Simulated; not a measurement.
**Geometry relaxation, with input and output: Al$_{3}$Cu$_{2}$**

Al$_{3}$Cu$_{2}$ (10 atoms in the cell), computed with DFT r2SCAN, scalar-relativistic, plane waves, PAW, no spin polarisation.

The structure derives from a Materials Project entry. It belongs to a series of runs on one base structure; here: 0 of 6 Al sites taken by In, cell and atoms relaxed.

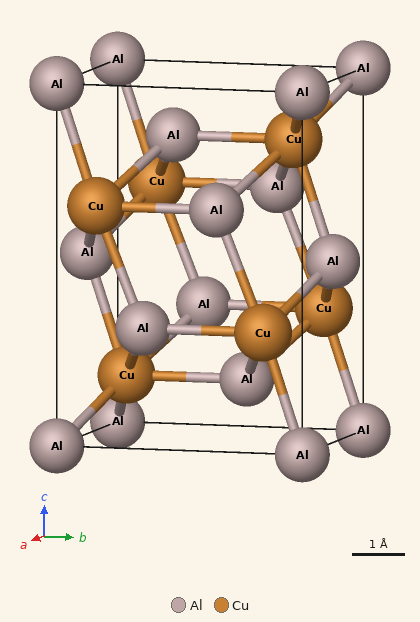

Figure 1. The input geometry (ball-and-stick view of the cell of the calculation, seen slightly off an axis). An atom can appear more than once, as a periodic image. Near neighbours in the periodic cell (some may lie outside the picture): Al has 6 Cu at 2.50 Å; Al has 5 Cu at 2.45 to 2.55 Å; Cu has 8 Al at 2.45 to 2.55 Å.

**Input**
```yaml
crystal:
  lattice:
    - [-4.1018117848, 0.0, 0.0]
    - [0.0, 0.0, -4.9898613896]
    - [0.0, -7.1045464143, 0.0]
  atoms:
    - { symbol: Al, position: [0.5, 0.0, 0.5] }
    - { symbol: Al, position: [0.0, 0.0, 1.0] }
    - { symbol: Al, position: [0.5, 0.649827461, 0.1666666667] }
    - { symbol: Al, position: [0.0, 0.649827461, 0.6666666667] }
    - { symbol: Al, position: [1.0, 0.350172539, 0.3333333333] }
    - { symbol: Al, position: [0.5, 0.350172539, 0.8333333333] }
    - { symbol: Cu, position: [0.5, 0.15983168, 0.1666666667] }
    - { symbol: Cu, position: [0.0, 0.15983168, 0.6666666667] }
    - { symbol: Cu, position: [1.0, 0.84016832, 0.3333333333] }
    - { symbol: Cu, position: [0.5, 0.84016832, 0.8333333333] }
basis:
  ecutwfc: 500
kpoints:
  mp_grid: { grid: [8, 8, 6] }
hamiltonian:
  xc: r2scan
scf:
  occupations: { method: gaussian, width: 0.1 }
output:
  forces: true
  stress: true
  eigenvalues: true
relax:
  adjacent_minimum: "off"
  f_tol: 0.015
  max_steps: 60
  cell: { stress_tol: 0.15 }
```

Hardware: 2 threads of Arm Neoverse V2, 24 GiB of memory available, shared host.

Launch command:
```bash
dft run input.yaml --threads 2 --pin off --max-ram 5120MiB --backend cpu --events-out ev --progress --plain --runs-dir out
```

**What the program printed**
```
Engine: dft, aarch64-unknown-linux-gnu
Pseudopotentials: kind: paw
Pseudopotential: Al, paw, valence charge 3, recommended cutoff 500 eV (meta_gga), Al.paw
Pseudopotential: Cu, paw, valence charge 19, recommended cutoff 500 eV (meta_gga), Cu.paw
Functional definition: r2SCAN
  parameter k0 = 0.174
  parameter k1 = 0.065
  parameter a1 = 4.9479
  exchange = r2scan_x(k0 = k0, k1 = k1, a1 = a1)
  correlation = r2scan_c
Crystal: 10 atoms, lattice volume = 145.412 Å³
Basis set: ecut = 500 eV, 3713 PW (Γ), exchange–correlation on 120×160×216 points (64 copies of the dense FFT grid, shifted against one another)
Bands: 57, of which v1, the nominal top of the filled ones, is band 47 counted from 1 (46 counted from 0)
Symmetry: 8 space group operations
Space group: P-3m1 (ITA 164), of the structure as read, at distance tolerance 5.3e-5 Å
k-points: 130 of 384
Non-local potential: Al, projectors of the file, l = 0: 2, l = 1: 2, l = 2: 1
Non-local potential: Cu, projectors of the file, l = 0: 3, l = 1: 2, l = 2: 3, l = 3: 1
PAW form: soft (Blöchl's): semilocal exchange-correlation on the pseudo side does not see the compensation charge
PAW frozen core: Al, regenerated for the run's functional (the file was generated under x = pbe(κ = 0.804, μ = 0.2195149727645171), c = pbe(β = 0.06672455060314922))
PAW frozen core: Cu, regenerated for the run's functional (the file was generated under x = pbe(κ = 0.804, μ = 0.2195149727645171), c = pbe(β = 0.06672455060314922))
PAW one-centre angular grid: Al, 302 points (default); XC on 160 Gauss nodes
PAW one-centre angular grid: Cu, 590 points (default); XC on 160 Gauss nodes
Initial density: superposition of atomic densities (neutral atoms: chi_scale 0, normalization atom), corrected by the library's trained network
Initial wavefunctions: pseudopotential atomic-orbital guess
Functional: x = r2scan, c = r2scan; τ floored in thin density (d = 2e-4 eV/Å³)
SCF iter   1: F=—  HF=-29769.369710 eV  |F-HF|=—  |Δ(HF+E_count)|=         —  Δρ=2.46e-2  dr2=5.92e-1  dr2_τ=3.60e-2  ethr=1.77e-3  ⟨swp⟩=10.1  Hψ=34044  notcnv=0  defer=40
preconditioner: auto → Kerker (q_TF=auto, 2.537 Å⁻¹)  [metal: Δε(μ)=0.011 eV  Ē_g=7.933 eV  σ=0.100 eV  W_gap=0.06  n_scr=38 (ndim 8)  ℏωp=24.2 eV  f_vac=0.001  D(μ)=2.20/eV (n_scr^D=10)]
SCF iter   2: F=—  HF=-29769.437709 eV  |F-HF|=—  |Δ(HF+E_count)|=   6.80e-2  Δρ=1.69e-2  dr2=2.11e-1  dr2_τ=3.42e-3  ethr=6.30e-4  ⟨swp⟩=2.1  Hψ=12990  notcnv=0  defer=428
SCF iter   3: F=—  HF=-29769.361639 eV  |F-HF|=—  |Δ(HF+E_count)|=   7.61e-2  Δρ=4.76e-3  dr2=3.54e-2  dr2_τ=1.17e-4  ethr=2.25e-4  ⟨swp⟩=2.0  Hψ=11535  notcnv=0  defer=428
SCF iter   4: F=—  HF=-29769.352637 eV  |F-HF|=—  |Δ(HF+E_count)|=   9.00e-3  Δρ=1.13e-3  dr2=1.72e-3  dr2_τ=2.27e-5  ethr=3.76e-5  ⟨swp⟩=1.9  Hψ=11531  notcnv=0  defer=425
SCF iter   5: F=—  HF=-29769.352887 eV  |F-HF|=—  |Δ(HF+E_count)|=   2.50e-4  Δρ=6.13e-4  dr2=5.23e-4  dr2_τ=2.70e-6  ethr=1.83e-6  ⟨swp⟩=2.0  Hψ=9834  notcnv=0  defer=425
SCF iter   6: F=—  HF=-29769.352771 eV  |F-HF|=—  |Δ(HF+E_count)|=   1.16e-4  Δρ=2.15e-4  dr2=6.60e-5  dr2_τ=2.80e-7  ethr=5.57e-7  ⟨swp⟩=2.2  Hψ=11029  notcnv=0  defer=425
SCF iter   7: F=—  HF=-29769.352770 eV  |F-HF|=—  |Δ(HF+E_count)|=   1.40e-6  Δρ=7.24e-5  dr2=4.97e-6  dr2_τ=1.34e-8  ethr=7.02e-8  ⟨swp⟩=2.1  Hψ=10869  notcnv=0  defer=425
SCF iter   8: F=—  HF=-29769.352770 eV  |F-HF|=—  |Δ(HF+E_count)|=   8.16e-8  Δρ=7.60e-6  dr2=1.35e-7  dr2_τ=5.49e-10  ethr=5.29e-9  ⟨swp⟩=2.3  Hψ=10626  notcnv=0  defer=425
SCF iter   9: F=-29769.352770 eV  HF=-29769.352770 eV  |F-HF|=2.90e-9  |Δ(HF+E_count)|=   1.14e-8  Δρ=2.47e-6  dr2=1.47e-8  dr2_τ=7.32e-11  ethr=1.06e-10  ⟨swp⟩=10.1  Hψ=30181  notcnv=0
SCF 1 converged in 9 iterations: F = -29769.352770 eV  dr2 = 1.47e-8
  greatest PAW one-centre occupation: 1.000 electrons in one spin orbital (limit 2), on the Cu atom at site 9 (counted from 0), in its partial waves of l = 0
relax step   1: F+E_penalty+E_count = -29769.35276980 eV  Δ(F+E_penalty+E_count) = +0.000e0 eV  max|allowed force component| = 1.025e-2 eV/Å  Δτ_max = 0.0000 Å  P = +0.009 GPa  Ω = 145.412 Å³  (9 SCF iters, dr2 threshold 1.00e-7 eV, accepted)
Initial density: handed on by an earlier stage of this run
Initial wavefunctions: pseudopotential atomic-orbital guess (no wavefunctions were taken with the density)
iter 1 solved again at ethr=2.73e-7 eV; its pass at ethr=3.10e-3 eV (dr2=2.57e-4 eV) is discarded
SCF iter   1: F=—  HF=-29769.352771 eV  |F-HF|=—  |Δ(HF+E_count)|=         —  Δρ=2.46e-6  dr2=1.49e-8  dr2_τ=7.03e-11  ethr=2.73e-7  ⟨swp⟩=3.0  Hψ=52602  notcnv=0
eigensolver tolerance schedule: the retry pair's looser diagonalisation over-reported the residual by 17178.03 of it (diagonalisation noise at an unbounded share of the residual, at the tolerance the schedule requests for it); recorded, not acted on — ethr = c·dr2/N_el stays at c = 1.0e-1
preconditioner: auto → Kerker (q_TF=auto, 2.537 Å⁻¹)  [metal: Δε(μ)=0.010 eV  Ē_g=7.766 eV  σ=0.100 eV  W_gap=0.06  n_scr=38 (ndim 8)  ℏωp=24.2 eV  f_vac=0.001  D(μ)=2.14/eV (n_scr^D=10)]
SCF iter   2: F=—  HF=-29769.352770 eV  |F-HF|=—  |Δ(HF+E_count)|=   9.46e-7  Δρ=1.79e-6  dr2=8.23e-9  dr2_τ=4.03e-11  ethr=1.59e-11  ⟨swp⟩=3.0  Hψ=16029  notcnv=0
SCF iter   3: F=-29769.352770 eV  HF=-29769.352770 eV  |F-HF|=3.97e-10  |Δ(HF+E_count)|=  8.00e-11  Δρ=6.93e-7  dr2=5.65e-10  dr2_τ=2.06e-11  ethr=1.00e-12  ⟨swp⟩=5.6  Hψ=30642  notcnv=0
SCF 2 converged in 3 iterations: F = -29769.352770 eV  dr2 = 5.65e-10
relax step   2: F+E_penalty+E_count = -29769.35276980 eV  Δ(F+E_penalty+E_count) = -2.383e-9 eV  max|allowed force component| = 1.025e-2 eV/Å  Δτ_max = 0.0000 Å  P = +0.009 GPa  Ω = 145.412 Å³  stress off target by 1.09e-1 GPa  SCF on the basis re-selected at this cell (its energy is not comparable with the rows above)  (3 SCF iters)
```

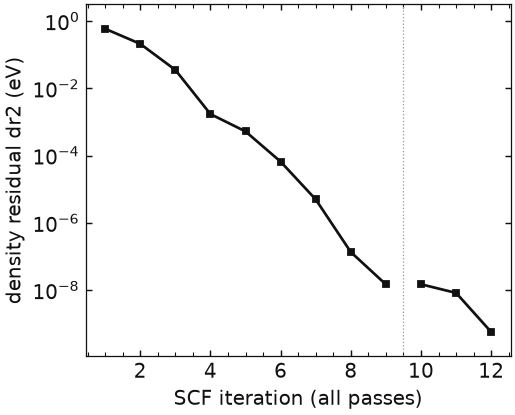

Figure 2. Convergence of the self-consistent field: density residual dr2 against the SCF iteration. The dotted lines part the SCF passes of the relaxation: geometry steps, rejected trials and re-solves on a re-selected basis. The passes take 9 and 3 iterations.

```
basis re-selected at this cell: Δ(F+E_penalty+E_count) = -2.383e-9 eV, ΔP = +0.000 GPa vs the last step (what re-selecting the basis moved, of the pressure what is left beyond the Pulay correction that the steps carried, after the strain that the cell walked since its last selection, with what the two solves' SCF thresholds leave and, on support functions, any second-order correction that the steps lacked; it is no measure of the basis error at this ecutwfc). This SCF's stress stands 1.09e-1 GPa from its target on what of the cell is left free (relax.cell.stress_tol is 1.50e-1 GPa) and its largest allowed force component is 1.03e-2 eV/Å (relax.f_tol is 1.50e-2 eV/Å): within both
SCF converged after 3 iterations
Free energy (F): -29769.352770 eV
Harris-Foulkes:  -29769.352770 eV  (|F-HF|=3.97e-10)
Internal energy: -29769.342086 eV  (E = F + TS)
E sigma→0 (E₀):  -29769.347428 eV
Entropy (-TS):   -0.010684 eV (-1.068 meV/atom)
Fermi energy:    11.273122 eV
--- Per-component energies (eV) ---
  E_band       = -1970.485245
  E_kinetic    = 1341.881822
  E_local      = -23287.468270  (includes V_loc(G=0)·N_el)
  E_nonlocal   = 1612.994645
  E_hartree    = 10479.819780
  E_xc         = -561.678573
  E_vxc        = -696.941770  (∫ρ·V_xc dr)
  E_paw        = -9530.162798  (= ΣΔE_a)
  E_vpaw       = -1946.067483  (= ΣTr[D̂ρ^β])
  E_aug_tail   = 0.000575  (compensation charges beyond the density's cutoff)
  E_vtau       = 45.478276  (kinetic-family band-sum trace: ∫τ·v_τ [+ j·A + Jᵃ·Aᵃ] dr)
  E_ewald      = -9823.164185
  E_core_change = -1.565080  (= ΣΔE_core)
  E_smearing   = -0.010684  (= −TS)
  E_closure    = -0.000000  (closes the sum)
  Σ components = -29769.352770   (vs F -29769.352770, Δ=0.00e0)
--- Forces (eV/Å), atoms counted from 1 ---
  atom   1  Al    -0.00000000    -0.00000000     0.00000000
  atom   2  Al    -0.00000000    -0.00000000     0.00000000
  atom   3  Al     0.00000000    -0.00238085    -0.01025084
  atom   4  Al     0.00000000    -0.00238085    -0.01025084
  atom   5  Al    -0.00000000     0.00238085     0.01025084
  atom   6  Al    -0.00000000     0.00238085     0.01025084
  atom   7  Cu    -0.00000000     0.00072907    -0.00214369
  atom   8  Cu    -0.00000000     0.00072907    -0.00214369
  atom   9  Cu     0.00000000    -0.00072907     0.00214369
  atom  10  Cu     0.00000000    -0.00072907     0.00214369
  max |Σ_I F_I| component: 8.67e-19 eV/Å
--- Stress (GPa, compression-positive) ---
       -0.042246       0.000000      -0.000000
        0.000000       0.021867       0.072208
       -0.000000       0.072208       0.048702
  P = ⅓ Tr σ = 0.0094 GPa (0.094 kbar)
--- Band table (eV; the first three rows and the last of 130) ---
  k-point 0: bands = ["-106.9636", "-106.9631", "-106.9627", "-106.9622", "-62.7730", "-62.7723", "-62.7703", "-62.7670", "-62.7637", "-62.7631", "-62.7631", "-62.7603", "-62.7567", "-62.7563", "-62.7563", "-62.7557", "-0.6012", "2.1139", "2.7202", "4.5493", "4.9685", "5.1151", "5.7341", "5.7345", "5.8173", "6.1014", "6.1020", "6.1206", "6.1409", "6.4881", "6.5419", "6.6111", "6.6299", "6.6305", "6.8473", "6.8717", "7.0037", "7.0040", "7.0494", "7.4881", "7.5022", "7.9752", "8.0571", "8.5223", "10.4990", "11.0097", "11.0099", "11.3507", "11.7752", "12.6415", "12.6417", "14.1091", "14.3948", "14.6168", "15.2757", "16.5022", "16.5187"]
  k-point 1: bands = ["-106.9636", "-106.9632", "-106.9626", "-106.9623", "-62.7729", "-62.7724", "-62.7701", "-62.7673", "-62.7637", "-62.7631", "-62.7628", "-62.7604", "-62.7566", "-62.7563", "-62.7562", "-62.7557", "-0.5142", "1.4881", "3.4295", "4.5971", "4.9746", "5.1170", "5.7444", "5.7612", "5.7673", "6.0828", "6.1129", "6.1172", "6.1286", "6.3850", "6.5663", "6.5941", "6.6184", "6.6243", "6.8416", "6.9360", "6.9599", "7.0028", "7.0165", "7.5034", "7.5482", "7.9957", "8.1501", "8.3666", "10.2050", "10.5736", "10.8223", "11.5259", "11.9814", "12.5197", "13.1797", "14.4842", "14.6677", "15.2652", "15.3136", "15.9944", "16.3221"]
  k-point 2: bands = ["-106.9635", "-106.9633", "-106.9625", "-106.9623", "-62.7729", "-62.7726", "-62.7695", "-62.7680", "-62.7636", "-62.7632", "-62.7621", "-62.7608", "-62.7565", "-62.7563", "-62.7561", "-62.7558", "-0.2546", "0.7621", "4.3260", "4.7236", "4.9714", "5.0951", "5.6768", "5.7652", "5.8386", "6.0305", "6.0712", "6.0888", "6.1445", "6.2624", "6.4952", "6.5760", "6.6099", "6.6118", "6.8274", "6.8764", "6.9873", "6.9984", "7.1515", "7.5345", "7.6643", "7.9040", "8.0835", "8.5802", "8.9449", "9.8489", "11.3938", "12.0556", "12.1362", "12.6760", "14.1785", "14.4386", "14.7474", "14.9724", "15.3774", "15.7838", "15.7975"]
  k-point 129: bands = ["-106.9631", "-106.9631", "-106.9627", "-106.9627", "-62.7719", "-62.7719", "-62.7709", "-62.7709", "-62.7637", "-62.7637", "-62.7597", "-62.7597", "-62.7570", "-62.7570", "-62.7557", "-62.7557", "3.3370", "3.3370", "3.4496", "3.4496", "3.9046", "3.9046", "4.6054", "4.6054", "5.7161", "5.7161", "6.1891", "6.1891", "6.2278", "6.2278", "6.4670", "6.4670", "6.4929", "6.4929", "6.5124", "6.5124", "6.8492", "6.8492", "6.9392", "6.9392", "7.0162", "7.0162", "7.6316", "7.6316", "9.3452", "9.3452", "11.0612", "11.0612", "12.1545", "12.1545", "12.3585", "12.3585", "16.7466", "16.7466", "17.0567", "17.0567", "17.0752"]
--- Relaxed structure (1 steps of the walk, 1 accepted, 1 SCFs on fresh bases) ---
  F+E_penalty+E_count = -29769.35276980 eV   max|allowed force component| = 1.025e-2 eV/Å   (the final SCF, on the basis selected at the relaxed cell)
  cell:  # Å, volume = 145.4121 Å³
    - [-4.1018117848, 0.0, 0.0]
    - [0.0, 0.0, -4.9898613896]
    - [0.0, -7.1045464143, 0.0]
  atoms:
    - { symbol: Al, position: [0.5, 0.0, 0.5000000000000001] }
    - { symbol: Al, position: [0.0, 0.0, 1.0000000000000002] }
    - { symbol: Al, position: [0.5, 0.6498274610000001, 0.16666666670000002] }
    - { symbol: Al, position: [0.0, 0.6498274610000001, 0.6666666667000001] }
    - { symbol: Al, position: [1.0, 0.35017253900000006, 0.33333333330000003] }
    - { symbol: Al, position: [0.5, 0.35017253900000006, 0.8333333333000003] }
    - { symbol: Cu, position: [0.5, 0.15983168, 0.16666666670000002] }
    - { symbol: Cu, position: [0.0, 0.15983168, 0.6666666667000001] }
    - { symbol: Cu, position: [1.0, 0.8401683200000001, 0.33333333330000003] }
    - { symbol: Cu, position: [0.5, 0.8401683200000001, 0.8333333333000003] }
```

**Trajectory as extended XYZ (Å, eV, eV/Å), 2 frames, from step=1 to step=2**
```
10
Lattice="-4.1018 0.0000 0.0000 0.0000 0.0000 -4.9899 0.0000 -7.1045 0.0000" Properties=species:S:1:pos:R:3:forces:R:3 step=1 energy=-29769.35277 pressure_GPa=0.01
Al   -2.0509   -3.5523    0.0000    0.0000   0.0000   0.0000
Al    0.0000   -7.1045    0.0000    0.0000   0.0000   0.0000
Al   -2.0509   -1.1841   -3.2425    0.0000  -0.0024  -0.0103
Al    0.0000   -4.7364   -3.2425    0.0000  -0.0024  -0.0103
Al   -4.1018   -2.3682   -1.7473    0.0000   0.0024   0.0103
Al   -2.0509   -5.9205   -1.7473    0.0000   0.0024   0.0103
Cu   -2.0509   -1.1841   -0.7975    0.0000   0.0007  -0.0022
Cu    0.0000   -4.7364   -0.7975    0.0000   0.0007  -0.0022
Cu   -4.1018   -2.3682   -4.1923    0.0000  -0.0007   0.0022
Cu   -2.0509   -5.9205   -4.1923    0.0000  -0.0007   0.0022
10
Lattice="-4.1018 0.0000 0.0000 0.0000 0.0000 -4.9899 0.0000 -7.1045 0.0000" Properties=species:S:1:pos:R:3:forces:R:3 step=2 energy=-29769.35277 pressure_GPa=0.01
Al   -2.0509   -3.5523    0.0000    0.0000   0.0000   0.0000
Al    0.0000   -7.1045    0.0000    0.0000   0.0000   0.0000
Al   -2.0509   -1.1841   -3.2425    0.0000  -0.0024  -0.0103
Al    0.0000   -4.7364   -3.2425    0.0000  -0.0024  -0.0103
Al   -4.1018   -2.3682   -1.7473    0.0000   0.0024   0.0103
Al   -2.0509   -5.9205   -1.7473    0.0000   0.0024   0.0103
Cu   -2.0509   -1.1841   -0.7975    0.0000   0.0007  -0.0021
Cu    0.0000   -4.7364   -0.7975    0.0000   0.0007  -0.0021
Cu   -4.1018   -2.3682   -4.1923    0.0000  -0.0007   0.0021
Cu   -2.0509   -5.9205   -4.1923    0.0000  -0.0007   0.0021
```

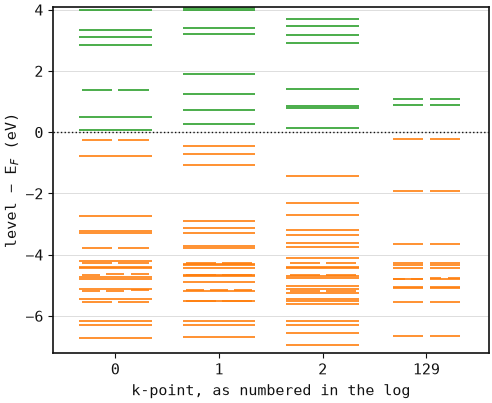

Figure 3. Kohn–Sham levels near the Fermi level (dotted) at the few k-points that the log prints; levels within 0.02 eV of each other stand side by side. The system is metallic on the full mesh.

**Key numbers**

- outcome: converged
- space group (tolerance 0.01 Å): P-3m1 (164)
- electrons treated: 94
- free energy: −29769.3528 eV
- Fermi energy: 11.273 eV
- gap on the k-point mesh: none (metallic)
- pressure: 0.01 GPa
- final volume: 145.41 Å³
- largest force (length of the vector) at the end: 0.011 eV/Å
- final cell: a = 4.102 Å, b = 4.990 Å, c = 7.105 Å, α = 90.00°, β = 90.00°, γ = 90.00°
- wall time: 2.1 min (CPU time 4.3 min)
- peak memory: 1.3 GiB
